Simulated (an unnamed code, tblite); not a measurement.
# The cluster ReO₂: spin states and exact exchange

Aim: set other spin states of the cluster ReO₂ against its doublet, on many levels of theory.

Program: unnamed code, Gaussian basis. Level of theory: as each input shows. These are calculated values, not measurements.

The runs, in order: quartet, relaxed (GFN1-xTB, GFN2-xTB, PBE0-D4/def2-TZVP, PBE-D4/def2-TZVP, r2SCAN-D4/def2-TZVP, r2SCANh-D4/def2-TZVP, BHLYP-D4/def2-TZVP, PBE-QIDH/def2-TZVP, ωB97X-V/def2-TZVP, revPBE-D4/def2-TZVP, r2SCAN0-D4/def2-TZVP, LDA/def2-TZVP, CCSD(T)/def2-TZVPP, MP2/def2-TZVP, RPA/def2-TZVP, MP2/def2-QZVPP); the doublet's energies come from earlier runs.

## (1) The relaxed structure

The doublet was relaxed beforehand with PBE0-D4/def2-TZVP. At that level it is the lowest of the isomers that a small search found.

3 atoms, charge 0, spin multiplicity 2.

Atoms are counted from 1 here; the program's logs count them from 0.

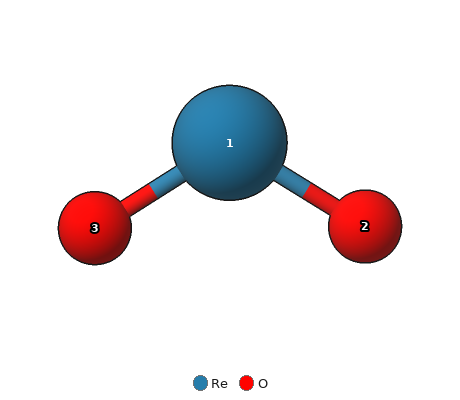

The structure; rhenium blue, oxygen red; atoms are numbered from 1 in the order of the file.

Re takes a core potential in the def2 sets. No spin-orbit coupling is included.

## (2) Relaxing the quartet

in.yaml

```yaml
crystal:
  periodic: [false, false, false]
  atoms:
    - {symbol: Re, position_ang: [0.154585, 0.320081, -0.475001]}
    - {symbol: O, position_ang: [1.249623, -0.665440, 0.328769]}
    - {symbol: O, position_ang: [-1.404208, 0.345359, 0.146233]}
basis:
  gaussian: {orbitals: def2-TZVP}
magnetization: {spin_polarized: true, initial_magnetization: 3}
hamiltonian: {xc: pbe0, dispersion: d4}
scf: {omitted_lower_state_checks: [starts]}
output: {orbitals: {seedname: orbitals}}
relax: {f_tol: 0.02, max_steps: 100}
```

Launch:

```bash
$ dft run in.yaml --threads 2 --pin off --events-out ev --progress --plain --max-ram 4352MiB
```

Log, shortened:

```text
Functional definition: PBE0
  name "PBE0"
  cite "Adamo & Barone, J. Chem. Phys. 110, 6158 (1999) doi:10.1063/1.478522"
  cite "Perdew, Burke & Ernzerhof, Phys. Rev. Lett. 77, 3865 (1996) doi:10.1103/PhysRevLett.77.3865"
  parent pbe
[...]
697 factors; their error is unknown
[...]
mean field -6221.05788690 eV, -228.6196605592 hartree, gradient 6.2e-5 eV, S^2 3.761784; 0 other end points of the search recorded, 0 dependent functions left out
[...]
reference -6221.05791653 eV, -228.6196616479 hartree; 17, 14 occupied and 85, 88 virtual orbitals, 697 factors
relax step   1: F+E_penalty+E_count = -6221.10431665 eV  Δ(F+E_penalty+E_count) = +0.000e0 eV  max|allowed force component| = 1.515e0 eV/Å  Δτ_max = 0.0000 Å  (35 SCF iters, accepted)
[...]
relax step   5: F+E_penalty+E_count = -6221.37194611 eV  Δ(F+E_penalty+E_count) = -4.624e-3 eV  max|allowed force component| = 5.841e-2 eV/Å  Δτ_max = 0.0178 Å  (41 SCF iters, accepted)
[...]
relax step   6: F+E_penalty+E_count = -6221.37208427 eV  Δ(F+E_penalty+E_count) = -1.382e-4 eV  max|allowed force component| = 1.264e-3 eV/Å  Δτ_max = 0.0035 Å  (40 SCF iters, accepted)
[...]
697 factors; their error is unknown
[...]
mean field -6221.32668335 eV, -228.6295386464 hartree, gradient 2.0e-5 eV, S^2 3.767455; 0 other end points of the search recorded, 0 dependent functions left out
[...]
reference -6221.32671230 eV, -228.6295397103 hartree; 17, 14 occupied and 85, 88 virtual orbitals, 697 factors
Total energy: -6221.37211323 eV, -228.6312081635 hartree
Atom 0 at     0.119009     0.246419    -0.365686 Å, force    -0.000411    -0.000852     0.001264 eV/Å
Atom 1 at     1.395225    -0.677291     0.282903 Å, force    -0.000464     0.000681    -0.000678 eV/Å
Atom 2 at    -1.514234     0.430872     0.082784 Å, force     0.000875     0.000171    -0.000586 eV/Å
Dipole moment:     0.109378     0.226476    -0.336091 e Å
Checks for a lower state left out: starts
```

Wall time 13 s (2 threads of Intel Xeon Platinum 8375C at 2.90GHz, shared host).

Relaxation path: (the energy doesn't fall at every step)

```
step  energy from step 1 (eV)  largest force component (eV/Å)
   1                   0.0000                          1.5147
   2                  -0.2356                          0.6208
   3                  -0.2192                          1.7195
   4                  -0.2630                          0.1374
   5                  -0.2676                          0.0584
   6                  -0.2678                          0.0013
```

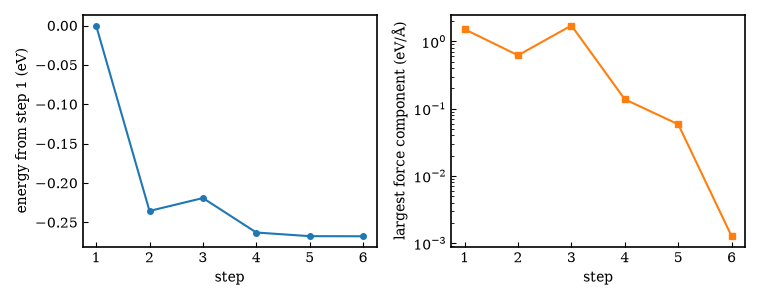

Energy and force, step by step.

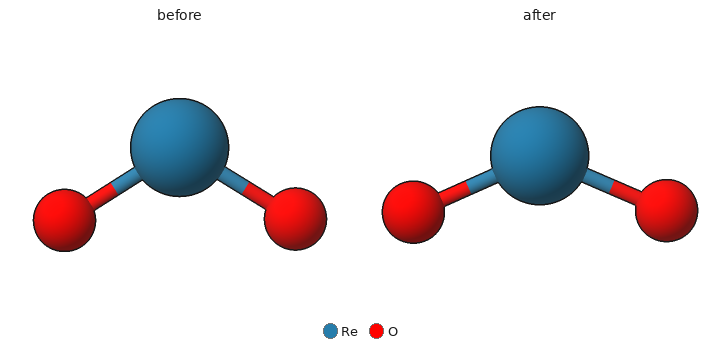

Before and after, at one scale.

Close pairs (by a distance rule), those that changed most:

```
  bond  before (Å)  after (Å)  change (Å)
Re1–O3       1.678      1.704      +0.025
Re1–O2       1.678      1.704      +0.025
```

## (3) Quartet, GFN1-xTB

Tight binding, by tblite at 300 K electronic temperature and without a spin-polarisation term:

```python
tblite.interface.Calculator('GFN1-xTB', numbers, positions, charge=0, uhf=3).singlepoint()
```

Energy -314.2013 eV.

## (4) Quartet, GFN2-xTB

Tight binding, by tblite at 300 K electronic temperature and without a spin-polarisation term:

```python
tblite.interface.Calculator('GFN2-xTB', numbers, positions, charge=0, uhf=3).singlepoint()
```

Energy -306.4342 eV.

## (5) Quartet, PBE0-D4/def2-TZVP

start.molden holds the orbitals of an earlier run on this state, given as this run's starting guess.

in.yaml

```yaml
crystal:
  periodic: [false, false, false]
  atoms:
    - {symbol: Re, position_ang: [0.119009, 0.246419, -0.365686]}
    - {symbol: O, position_ang: [1.395225, -0.677291, 0.282903]}
    - {symbol: O, position_ang: [-1.514234, 0.430872, 0.082784]}
basis:
  gaussian: {orbitals: def2-TZVP, initial_orbitals: start.molden}
magnetization: {spin_polarized: true, initial_magnetization: 3}
hamiltonian: {xc: pbe0, dispersion: d4}
output: {orbitals: {seedname: orbitals}}
```

The command is unchanged.

Log:

```text
Functional definition: PBE0
  name "PBE0"
  cite "Adamo & Barone, J. Chem. Phys. 110, 6158 (1999) doi:10.1063/1.478522"
  cite "Perdew, Burke & Ernzerhof, Phys. Rev. Lett. 77, 3865 (1996) doi:10.1103/PhysRevLett.77.3865"
  parent pbe
  parameter a = 0.25
  parameter kappa = 0.804
  parameter beta = 0.06672455060314922
  exchange = (1 - a)*pbe_x(kappa = kappa, mu = beta*pi^2/3) + a*exact_x
  correlation = pbe_c(beta = beta)
697 factors; their error is unknown
mean field evaluation 1: about -6221.3068 eV, gradient 9.2e-2 eV
mean field evaluation 2: about -6221.3267 eV, gradient 2.5e-4 eV
mean field evaluation 4: about -6221.3267 eV, gradient 1.4e-5 eV
mean field evaluation 8: about -6221.1195 eV, gradient 6.5e0 eV
mean field evaluation 16: about -6221.3267 eV, gradient 3.8e-2 eV
mean field -6221.32668335 eV, -228.6295386464 hartree, gradient 1.4e-5 eV, S^2 3.767455; 1 other end points of the search recorded, 0 dependent functions left out
reference -6221.32671230 eV, -228.6295397104 hartree; 17, 14 occupied and 85, 88 virtual orbitals, 697 factors
Total energy: -6221.37211322 eV, -228.6312081635 hartree
```

Wall time 2 s (2 threads of Intel Xeon Platinum 8375C at 2.90GHz, shared host).

From the report: HOMO -7.47 eV, LUMO -4.09 eV (over both spins); ⟨S²⟩ 3.767 (pure: 3.75).

## (6) Quartet, PBE-D4/def2-TZVP

Changes to in.yaml since step 5:

```diff
@@ -9,3 +9,4 @@
 magnetization: {spin_polarized: true, initial_magnetization: 3}
-hamiltonian: {xc: pbe0, dispersion: d4}
+hamiltonian: {xc: pbe, dispersion: d4}
+scf: {omitted_lower_state_checks: [starts]}
 output: {orbitals: {seedname: orbitals}}
```

Same command.

Log:

```text
Functional definition: PBE
  name "PBE"
  cite "Perdew, Burke & Ernzerhof, Phys. Rev. Lett. 77, 3865 (1996) doi:10.1103/PhysRevLett.77.3865"
  parent pbe
  parameter kappa = 0.804
  parameter beta = 0.06672455060314922
  exchange = pbe_x(kappa = kappa, mu = beta*pi^2/3)
  correlation = pbe_c(beta = beta)
these checks for a lower state are left out or cut short: starts
644 factors; their error is unknown
mean field evaluation 1: about -6223.5120 eV, gradient 6.0e0 eV
mean field evaluation 2: about -6223.6300 eV, gradient 1.4e-1 eV
mean field evaluation 4: about -6223.6272 eV, gradient 8.4e-4 eV
mean field evaluation 8: about -6223.6272 eV, gradient 9.9e-6 eV
mean field -6223.62721919 eV, -228.7140817791 hartree, gradient 9.9e-6 eV, S^2 3.763332; 0 other end points of the search recorded, 0 dependent functions left out
reference -6223.62725989 eV, -228.7140832750 hartree; 17, 14 occupied and 85, 88 virtual orbitals, 644 factors
Total energy: -6223.68149469 eV, -228.7160763672 hartree
Checks for a lower state left out: starts
```

Wall time 1.2 s (2 threads of Intel Xeon Platinum 8375C at 2.90GHz, shared host).

HOMO -6.03 eV, LUMO -5.15 eV (over both spins); ⟨S²⟩ 3.763 (pure: 3.75).

## (7) Quartet, r2SCAN-D4/def2-TZVP

Changes to in.yaml since step 6:

```diff
@@ -9,3 +9,3 @@
 magnetization: {spin_polarized: true, initial_magnetization: 3}
-hamiltonian: {xc: pbe, dispersion: d4}
+hamiltonian: {xc: r2scan, dispersion: d4}
 scf: {omitted_lower_state_checks: [starts]}
```

Launched as before.

Log:

```text
Functional definition: r2SCAN
  name "r2SCAN"
  cite "Furness, Kaplan, Ning, Perdew & Sun, J. Phys. Chem. Lett. 11, 8208 (2020) doi:10.1021/acs.jpclett.0c02405"
  cite "Furness, Kaplan, Ning, Perdew & Sun, J. Phys. Chem. Lett. 11, 9248 (2020) doi:10.1021/acs.jpclett.0c03077"
  parent r2scan
  parameter k0 = 0.174
  parameter k1 = 0.065
  parameter a1 = 4.9479
  exchange = r2scan_x(k0 = k0, k1 = k1, a1 = a1)
  correlation = r2scan_c
these checks for a lower state are left out or cut short: starts
644 factors; their error is unknown
mean field evaluation 1: about -6225.5483 eV, gradient 3.3e0 eV
mean field evaluation 2: about -6225.5912 eV, gradient 4.5e-2 eV
mean field evaluation 4: about -6225.5844 eV, gradient 6.1e-5 eV
mean field evaluation 8: about -6225.5844 eV, gradient 1.8e-5 eV
mean field -6225.58436208 eV, -228.7860054539 hartree, gradient 1.8e-5 eV, S^2 3.771426; 0 other end points of the search recorded, 0 dependent functions left out
reference -6225.58437614 eV, -228.7860059705 hartree; 17, 14 occupied and 85, 88 virtual orbitals, 644 factors
Total energy: -6225.59545580 eV, -228.7864131406 hartree
Checks for a lower state left out: starts
```

It took 2.5 s on 2 threads of Intel Xeon Platinum 8375C at 2.90GHz, shared host.

Report: HOMO -6.49 eV, LUMO -4.54 eV (over both spins); ⟨S²⟩ 3.771 (pure: 3.75).

## (8) Quartet, r2SCANh-D4/def2-TZVP

Changes to in.yaml since step 7:

```diff
@@ -9,3 +9,3 @@
 magnetization: {spin_polarized: true, initial_magnetization: 3}
-hamiltonian: {xc: r2scan, dispersion: d4}
+hamiltonian: {xc: {name: r2SCANh}, dispersion: d4}
 scf: {omitted_lower_state_checks: [starts]}
```

The command is unchanged.

Log, shortened:

```text
Functional definition: r2SCANh
  name "r2SCANh"
  cite "Bursch, Neugebauer, Ehlert & Grimme, J. Chem. Phys. 156, 134105 (2022) doi:10.1063/5.0086040"
  cite "Furness, Kaplan, Ning, Perdew & Sun, J. Phys. Chem. Lett. 11, 8208 (2020) doi:10.1021/acs.jpclett.0c02405"
  cite "Furness, Kaplan, Ning, Perdew & Sun, J. Phys. Chem. Lett. 11, 9248 (2020) doi:10.1021/acs.jpclett.0c03077"
  parent r2scan
[...]
644 factors; their error is unknown
[...]
mean field -6224.38822817 eV, -228.7420483435 hartree, gradient 2.7e-5 eV, S^2 3.772501; 0 other end points of the search recorded, 0 dependent functions left out
reference -6224.38824089 eV, -228.7420488109 hartree; 17, 14 occupied and 85, 88 virtual orbitals, 644 factors
Total energy: -6224.40047453 eV, -228.7424983889 hartree
Checks for a lower state left out: starts
```

Wall time 2.8 s (2 threads of Intel Xeon Platinum 8375C at 2.90GHz, shared host).

HOMO -7.02 eV, LUMO -4.19 eV (over both spins); ⟨S²⟩ 3.773 (pure: 3.75).

## (9) Quartet, BHLYP-D4/def2-TZVP

Changes to in.yaml since step 8:

```diff
@@ -9,3 +9,3 @@
 magnetization: {spin_polarized: true, initial_magnetization: 3}
-hamiltonian: {xc: {name: r2SCANh}, dispersion: d4}
+hamiltonian: {xc: {name: BHLYP}, dispersion: d4}
 scf: {omitted_lower_state_checks: [starts]}
```

The command is unchanged.

Log:

```text
Functional definition: BHLYP
  name "BHLYP"
  cite "Becke, J. Chem. Phys. 98, 1372 (1993) doi:10.1063/1.464304"
  cite "Becke, Phys. Rev. A 38, 3098 (1988) doi:10.1103/PhysRevA.38.3098"
  cite "Lee, Yang & Parr, Phys. Rev. B 37, 785 (1988) doi:10.1103/PhysRevB.37.785"
  parameter a = 0.5
  exchange = (1 - a)*b88_x + a*exact_x
  correlation = lyp_c
these checks for a lower state are left out or cut short: starts
794 factors; their error is unknown
mean field evaluation 1: about -6219.3482 eV, gradient 5.1e0 eV
mean field evaluation 2: about -6219.4462 eV, gradient 1.6e-1 eV
mean field evaluation 4: about -6219.4901 eV, gradient 9.4e-4 eV
mean field evaluation 8: about -6219.4901 eV, gradient 1.2e-5 eV
mean field -6219.49005980 eV, -228.5620439757 hartree, gradient 1.2e-5 eV, S^2 3.763527; 0 other end points of the search recorded, 0 dependent functions left out
reference -6219.49019147 eV, -228.5620488146 hartree; 17, 14 occupied and 85, 88 virtual orbitals, 794 factors
Total energy: -6219.57088910 eV, -228.5650143978 hartree
Checks for a lower state left out: starts
```

It took 1.9 s on 2 threads of Intel Xeon Platinum 8375C at 2.90GHz, shared host.

Report: HOMO -8.70 eV, LUMO -3.51 eV (over both spins); ⟨S²⟩ 3.764 (pure: 3.75).

## (10) Quartet, PBE-QIDH/def2-TZVP

Changes to in.yaml since step 9:

```diff
@@ -9,4 +9,3 @@
 magnetization: {spin_polarized: true, initial_magnetization: 3}
-hamiltonian: {xc: {name: BHLYP}, dispersion: d4}
+hamiltonian: {xc: {name: PBE-QIDH}}
 scf: {omitted_lower_state_checks: [starts]}
-output: {orbitals: {seedname: orbitals}}
```

Same command.

Log, shortened:

```text
Functional definition: PBE-QIDH
  name "PBE-QIDH"
  cite "Brémond, Sancho-García, Pérez-Jiménez & Adamo, J. Chem. Phys. 141, 031101 (2014) doi:10.1063/1.4890314"
  cite "Perdew, Burke & Ernzerhof, Phys. Rev. Lett. 77, 3865 (1996) doi:10.1103/PhysRevLett.77.3865"
[...]
783 factors; integrals over basis functions are off by at most 6.5e-4 eV
[...]
mean field -6207.65619314 eV, -228.1271573974 hartree, gradient 2.3e-6 eV, S^2 3.795305; 0 other end points of the search recorded, 0 dependent functions left out
2 core orbitals not correlated: weight in the atoms' cores, before any rotation towards them, 1.000 or more for the frozen orbitals, at most 0.000 for the correlated occupied ones
reference -6207.65620422 eV, -228.1271578046 hartree; 15, 12 occupied and 85, 88 virtual orbitals, 783 factors
second order -27.80424002 eV of doubles, -0.00000000 eV of singles
Total energy: -6216.92428423 eV, -228.4677534627 hartree
Checks for a lower state left out: starts
```

Run time: 3.3 s. Hardware: 2 threads of Intel Xeon Platinum 8375C at 2.90GHz, shared host.

Report: ⟨S²⟩ 3.795 (pure: 3.75).

## (11) Quartet, ωB97X-V/def2-TZVP

Changes to in.yaml since step 10:

```diff
@@ -9,3 +9,4 @@
 magnetization: {spin_polarized: true, initial_magnetization: 3}
-hamiltonian: {xc: {name: PBE-QIDH}}
+hamiltonian: {xc: {name: wB97X-V}}
 scf: {omitted_lower_state_checks: [starts]}
+output: {orbitals: {seedname: orbitals}}
```

The command is unchanged.

Log, shortened:

```text
Functional definition: wB97X-V
  name "wB97X-V"
  cite "Mardirossian & Head-Gordon, Phys. Chem. Chem. Phys. 16, 9904 (2014) doi:10.1039/C3CP54374A"
  cite "Becke, J. Chem. Phys. 107, 8554 (1997) doi:10.1063/1.475007"
  cite "Vydrov & Van Voorhis, J. Chem. Phys. 133, 244103 (2010) doi:10.1063/1.3521275"
[...]
      + integral(e_c_pw_opposite_spin*poly(b97_u_opposite, cos0, cos1)) + vv10(b, c)
[...]
659 factors; their error is unknown
129 factors; integrals over basis functions are off by at most 1.9e-5 eV
[...]
mean field -6223.00215873 eV, -228.6911112311 hartree, gradient 1.8e-5 eV, S^2 3.757730; 0 other end points of the search recorded, 0 dependent functions left out
reference -6223.00215902 eV, -228.6911112415 hartree; 17, 14 occupied and 85, 88 virtual orbitals, 659 factors
Total energy: -6223.00215902 eV, -228.6911112415 hartree
Checks for a lower state left out: starts
```

Wall time 4.4 s (2 threads of Intel Xeon Platinum 8375C at 2.90GHz, shared host).

HOMO -9.73 eV, LUMO -2.18 eV (over both spins); ⟨S²⟩ 3.758 (pure: 3.75).

## (12) Quartet, revPBE-D4/def2-TZVP

Changes to in.yaml since step 11:

```diff
@@ -9,3 +9,3 @@
 magnetization: {spin_polarized: true, initial_magnetization: 3}
-hamiltonian: {xc: {name: wB97X-V}}
+hamiltonian: {xc: {name: revPBE}, dispersion: d4}
 scf: {omitted_lower_state_checks: [starts]}
```

The command is unchanged.

Log:

```text
Functional definition: revPBE
  name "revPBE"
  cite "Zhang & Yang, Phys. Rev. Lett. 80, 890 (1998) doi:10.1103/PhysRevLett.80.890"
  cite "Perdew, Burke & Ernzerhof, Phys. Rev. Lett. 77, 3865 (1996) doi:10.1103/PhysRevLett.77.3865"
  parameter kappa = 1.245
  parameter beta = 0.06672455060314922
  exchange = pbe_x(kappa = kappa, mu = beta*pi^2/3)
  correlation = pbe_c(beta = beta)
these checks for a lower state are left out or cut short: starts
644 factors; their error is unknown
mean field evaluation 1: about -6227.3894 eV, gradient 6.6e0 eV
mean field evaluation 2: about -6227.4940 eV, gradient 1.4e-1 eV
mean field evaluation 4: about -6227.4912 eV, gradient 7.2e-4 eV
mean field evaluation 8: about -6227.4912 eV, gradient 8.1e-6 eV
mean field -6227.49116672 eV, -228.8560792317 hartree, gradient 8.1e-6 eV, S^2 3.764590; 0 other end points of the search recorded, 0 dependent functions left out
reference -6227.49121685 eV, -228.8560810742 hartree; 17, 14 occupied and 85, 88 virtual orbitals, 644 factors
Total energy: -6227.62901388 eV, -228.8611450214 hartree
Checks for a lower state left out: starts
```

It took 1.3 s on 2 threads of Intel Xeon Platinum 8375C at 2.90GHz, shared host.

Report: HOMO -5.97 eV, LUMO -4.97 eV (over both spins); ⟨S²⟩ 3.765 (pure: 3.75).

## (13) Quartet, r2SCAN0-D4/def2-TZVP

Changes to in.yaml since step 12:

```diff
@@ -9,3 +9,3 @@
 magnetization: {spin_polarized: true, initial_magnetization: 3}
-hamiltonian: {xc: {name: revPBE}, dispersion: d4}
+hamiltonian: {xc: {name: r2SCAN0}, dispersion: d4}
 scf: {omitted_lower_state_checks: [starts]}
```

The command is unchanged.

Log, shortened:

```text
Functional definition: r2SCAN0
  name "r2SCAN0"
  cite "Bursch, Neugebauer, Ehlert & Grimme, J. Chem. Phys. 156, 134105 (2022) doi:10.1063/5.0086040"
  cite "Furness, Kaplan, Ning, Perdew & Sun, J. Phys. Chem. Lett. 11, 8208 (2020) doi:10.1021/acs.jpclett.0c02405"
  cite "Furness, Kaplan, Ning, Perdew & Sun, J. Phys. Chem. Lett. 11, 9248 (2020) doi:10.1021/acs.jpclett.0c03077"
  parent r2scan
[...]
697 factors; their error is unknown
[...]
mean field -6222.63670801 eV, -228.6776811646 hartree, gradient 2.7e-5 eV, S^2 3.774659; 0 other end points of the search recorded, 0 dependent functions left out
reference -6222.63671877 eV, -228.6776815601 hartree; 17, 14 occupied and 85, 88 virtual orbitals, 697 factors
Total energy: -6222.65052735 eV, -228.6781890161 hartree
Checks for a lower state left out: starts
```

Wall time 2.8 s (2 threads of Intel Xeon Platinum 8375C at 2.90GHz, shared host).

From the report: HOMO -7.81 eV, LUMO -3.70 eV (over both spins); ⟨S²⟩ 3.775 (pure: 3.75).

## (14) Quartet, LDA/def2-TZVP

Changes to in.yaml since step 13:

```diff
@@ -9,3 +9,3 @@
 magnetization: {spin_polarized: true, initial_magnetization: 3}
-hamiltonian: {xc: {name: r2SCAN0}, dispersion: d4}
+hamiltonian: {xc: lda}
 scf: {omitted_lower_state_checks: [starts]}
```

Launched as before.

Log:

```text
Functional definition: SPW92
  name "SPW92"
  cite "Dirac, Proc. Camb. Phil. Soc. 26, 376 (1930) doi:10.1017/S0305004100016108"
  cite "Slater, Phys. Rev. 81, 385 (1951) doi:10.1103/PhysRev.81.385"
  cite "Perdew & Wang, Phys. Rev. B 45, 13244 (1992) doi:10.1103/PhysRevB.45.13244"
  exchange = slater_x
  correlation = pw_c
these checks for a lower state are left out or cut short: starts
644 factors; their error is unknown
mean field evaluation 1: about -6193.8206 eV, gradient 2.3e1 eV
mean field evaluation 2: about -6194.1078 eV, gradient 5.4e-1 eV
mean field evaluation 4: about -6194.1108 eV, gradient 4.2e-2 eV
mean field evaluation 8: about -6194.1108 eV, gradient 2.0e-5 eV
mean field -6194.11084262 eV, -227.6293749471 hartree, gradient 2.0e-5 eV, S^2 3.760382; 0 other end points of the search recorded, 0 dependent functions left out
reference -6194.11087687 eV, -227.6293762057 hartree; 17, 14 occupied and 85, 88 virtual orbitals, 644 factors
Total energy: -6194.11087687 eV, -227.6293762057 hartree
Checks for a lower state left out: starts
```

It took 0.7 s on 2 threads of Intel Xeon Platinum 8375C at 2.90GHz, shared host.

Report: HOMO -6.16 eV, LUMO -5.67 eV (over both spins); ⟨S²⟩ 3.760 (pure: 3.75).

## (15) Quartet, CCSD(T)/def2-TZVPP

in.yaml

```yaml
crystal:
  periodic: [false, false, false]
  atoms:
    - {symbol: Re, position_ang: [0.119009, 0.246419, -0.365686]}
    - {symbol: O, position_ang: [1.395225, -0.677291, 0.282903]}
    - {symbol: O, position_ang: [-1.514234, 0.430872, 0.082784]}
basis:
  gaussian: {orbitals: def2-TZVPP, initial_orbitals: start.molden}
magnetization: {spin_polarized: true, initial_magnetization: 3}
correlation: {method: ccsd_t}
scf: {omitted_lower_state_checks: [starts, cluster_reference]}
output: {orbitals: {seedname: orbitals}}
```

Launched as before.

Log, shortened:

```text
Functional definition: HF
  name "HF"
  cite "Fock, Z. Phys. 61, 126 (1930) doi:10.1007/BF01340294"
  parent pbe
[...]
797 factors; integrals over basis functions are off by at most 4.9e-4 eV
[...]
mean field -6185.55151317 eV, -227.3148253914 hartree, gradient 2.3e-6 eV, S^2 3.888043; 0 other end points of the search recorded, 0 dependent functions left out
2 core orbitals not correlated: weight in the atoms' cores, before any rotation towards them, 1.000 or more for the frozen orbitals, at most 0.000 for the correlated occupied ones
reference -6185.55151317 eV, -227.3148253914 hartree; 15, 12 occupied and 101, 104 virtual orbitals, 797 factors
second order -26.11756263 eV of doubles, -0.00000000 eV of singles
cycle   1  -22.85600336 eV  change     3.3e0 eV  update   2.7e-1
[...]
cycle  14  -24.67725930 eV  change    1.9e-5 eV  update   1.4e-5
perturbative correction -1.50384372 eV, -0.0552652374 hartree
Total energy: -6211.73261619 eV, -228.2769631814 hartree
Checks for a lower state left out: starts, cluster_reference
```

Run time: 16 s. Hardware: 2 threads of Intel Xeon Platinum 8375C at 2.90GHz, shared host; peak memory 0.94 GiB.

From the report: Hartree-Fock HOMO -10.94 eV, LUMO -0.40 eV (over both spins); ⟨S²⟩ 3.888 (pure: 3.75); T1 0.036.

(Part 1 of 2 ends here.)
